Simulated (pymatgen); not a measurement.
# Powder pattern of BaBrF

BaBrF (space group P4/nmm, No. 129), with a = 4.508 Å and c = 7.441 Å. This is a computed pattern, not a measured one: kinematic X-ray intensities for X-rays of 0.1173 Å from 0° to 4°, with the atoms at rest and neutral spherical atoms. Lines under 0.5 % of the strongest are left out.

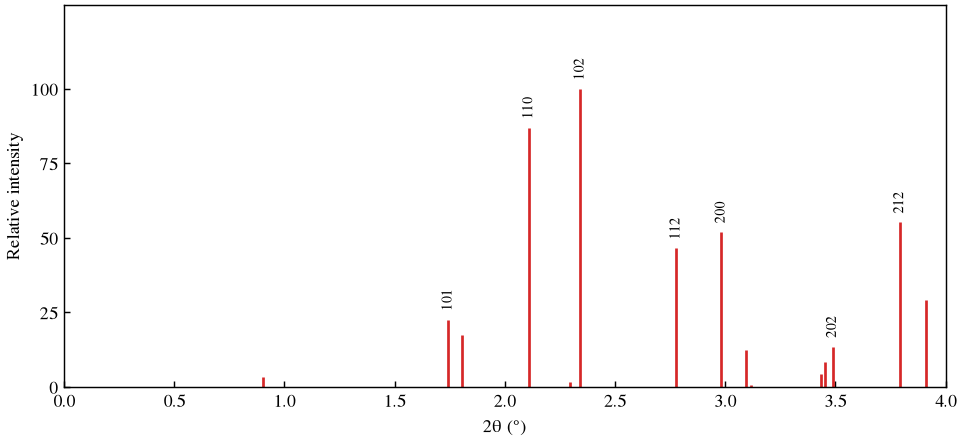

The highest line, (102), stands at 2θ = 2.34° (d = 2.869 Å). The next strongest, (110) at 2.11°, reaches 87 % of it. Seven lines reach a fifth of the strongest: (101), (110), (102), (112), (200), (212) and (104). The lines (001) and (002) are orders of reflection by the same planes, stacked along the long c axis. Towards low angles the pattern ends with (001) at 0.90°, from planes 7.441 Å apart.

Run time: 2.7 s on 1 thread of Arm Neoverse N1, shared host (pymatgen, X-ray powder pattern, BaBrF).
